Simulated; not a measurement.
# BClH5NOSi: trial inputs and their diagnosis

Aim: try 3 inputs for BClH5NOSi as typed, read how each ends, and find what has to change.

Program: an electronic-structure code, Gaussian basis. Level of theory: the settings change from run to run. These are calculated values, not measurements.

### Step 1. The geometry

The structure was relaxed beforehand with PBE0-D4 in a triple-zeta def2 set.

SMILES `NB(Cl)O[SiH3]`, 10 atoms, charge 0, spin multiplicity 1.

Atoms are counted from 1 here; the program's logs count them from 0.

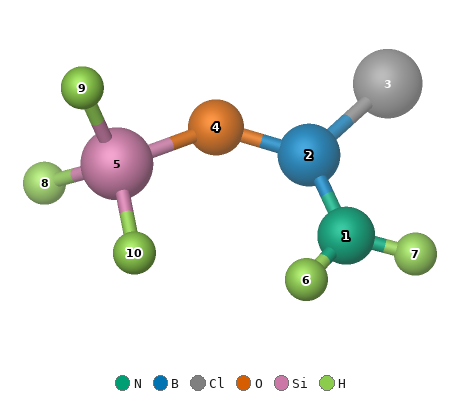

The geometry (nitrogen teal, boron blue, chlorine grey, oxygen orange, silicon pink, hydrogen green); atoms are numbered from 1 in the order of the file.

### Step 2. Attempt 1

Contents of in.yaml:

```yaml
crystal:
  periodic: [false, false, false]
  atoms:
    - {symbol: N, position_ang: [-0.834568, 1.229827, 0.725218]}
    - {symbol: B, position_ang: [-0.767613, -0.058021, 0.827592]}
    - {symbol: Cl, position_ang: [-1.708628, -0.643045, 2.452404]}
    - {symbol: O, position_ang: [-0.291341, -0.955817, 0.020173]}
    - {symbol: Si, position_ang: [0.725709, -0.642401, -1.051357]}
    - {symbol: H, position_ang: [-0.244869, 1.549078, 0.206446]}
    - {symbol: H, position_ang: [-1.437450, 1.828236, 1.409026]}
    - {symbol: H, position_ang: [0.343112, -1.508073, -2.488888]}
    - {symbol: H, position_ang: [2.696325, -1.318492, -0.704843]}
    - {symbol: H, position_ang: [0.957822, 0.495927, -1.693676]}
basis:
  gaussian: {orbitals: 6-31G}
magnetization: {spin_polarized: true, initial_magnetization: 2}
hamiltonian: {xc: {name: HF}}
correlation: {method: mp2, frozen_orbitals: {N: 9}}
output: {forces: true}
```

On the command line:

```bash
$ dft run in.yaml --threads 4 --pin off --events-out ev --progress --plain --max-ram 10444MiB
```

The log of the run:

```text
Functional definition: HF
  name "HF"
  cite "Fock, Z. Phys. 61, 126 (1930) doi:10.1007/BF01340294"
  parent pbe
  exchange = exact_x
  correlation = 0
Error: "frozen_orbitals" has no count for B
```

Run time: 0.05 s. Hardware: 4 threads of Arm Neoverse V1, shared host.

**Diagnosis.** Refused before any calculation. Frozen orbitals are typed for one element alone, and the program wants a count for each. It also asks for charge 0 and multiplicity 3, another species or state than the molecule above. Its coordinates are also moved off the relaxed structure. To mend it, leave frozen_orbitals out, or give every element a count that its core really has, and set charge and spin to those of the species named.

### Step 3. Attempt 2

Contents of in.yaml:

```yaml
crystal:
  periodic: [false, false, false]
  atoms:
    - {symbol: N, position_ang: [-0.769157, 1.297214, 0.802129]}
    - {symbol: B, position_ang: [-0.775170, -0.094696, 0.921828]}
    - {symbol: Cl, position_ang: [-1.798588, -0.829447, 2.177963]}
    - {symbol: O, position_ang: [-0.047055, -0.929544, 0.138370]}
    - {symbol: Si, position_ang: [1.014336, -0.816446, -1.107875]}
    - {symbol: H, position_ang: [-0.219195, 1.786769, 0.118079]}
    - {symbol: H, position_ang: [-1.321140, 1.885534, 1.399007]}
    - {symbol: H, position_ang: [0.468210, -1.556940, -2.269341]}
    - {symbol: H, position_ang: [2.309108, -1.403001, -0.689060]}
    - {symbol: H, position_ang: [1.221751, 0.609559, -1.488099]}
basis:
  gaussian: {orbitals: def2-mTZVP, point_charges: [{charge: 2.00, position_ang: [5.152, 0.923, 0.961]}]}
hamiltonian: {xc: {name: HF}}
correlation: {method: mp2, frozen_orbitals: {N: 9}}
output: {forces: true}
```

Same command.

The log of the run:

```text
Functional definition: HF
  name "HF"
  cite "Fock, Z. Phys. 61, 126 (1930) doi:10.1007/BF01340294"
  parent pbe
  exchange = exact_x
  correlation = 0
Error: "frozen_orbitals" has no count for B
```

It took 0.05 s on 4 threads of Arm Neoverse V1, shared host.

**Diagnosis.** Refused before any calculation. Frozen orbitals are typed for one element alone, and the program wants a count for each. Cure: leave frozen_orbitals out, or give every element a count that its core really has, and remove the point charge.

### Step 4. Attempt 3

Contents of in.yaml:

```yaml
crystal:
  periodic: [false, false, false]
  atoms:
    - {symbol: N, position_ang: [-0.769157, 1.297214, 0.802129]}
    - {symbol: B, position_ang: [-0.775170, -0.094696, 0.921828]}
    - {symbol: Cl, position_ang: [-1.798588, -0.829447, 2.177963]}
    - {symbol: O, position_ang: [-0.047055, -0.929544, 0.138370]}
    - {symbol: Si, position_ang: [1.014336, -0.816446, -1.107875]}
    - {symbol: H, position_ang: [-0.219195, 1.786769, 0.118079]}
    - {symbol: H, position_ang: [-1.321140, 1.885534, 1.399007]}
    - {symbol: H, position_ang: [0.468210, -1.556940, -2.269341]}
    - {symbol: H, position_ang: [2.309108, -1.403001, -0.689060]}
    - {symbol: H, position_ang: [1.221751, 0.609559, -1.488099]}
basis:
  gaussian: {orbitals: x2c-TZVPPall}
magnetization: {spin_polarized: true, initial_magnetization: 1}
hamiltonian: {xc: {name: B2PLYP}}
```

Launched as before.

The log of the run:

```text
Error: a molecule whose nuclei and cores have a total charge of 56 cannot have a net charge of 0 together with 1 unpaired electrons
```

It took 0.05 s on 4 threads of Arm Neoverse V1, shared host.

**Diagnosis.** The program refused the input. The number of unpaired electrons doesn't fit the electron count. Fix: make charge and initial_magnetization agree: an even electron count takes an even number of unpaired electrons.

### Step 5. How the tries ended

```csv
attempt,level,ended,cause,time
1,MP2/6-31G,refused,"frozen orbitals are typed for one element alone, and the program wants a count for each",0.05 s
2,MP2/def2-mTZVP,refused,"frozen orbitals are typed for one element alone, and the program wants a count for each",0.05 s
3,B2PLYP/x2c-TZVPPall,refused,the number of unpaired electrons doesn't fit the electron count,0.05 s
```

**Reading.** 3 refused. A refusal costs next to no computing time.
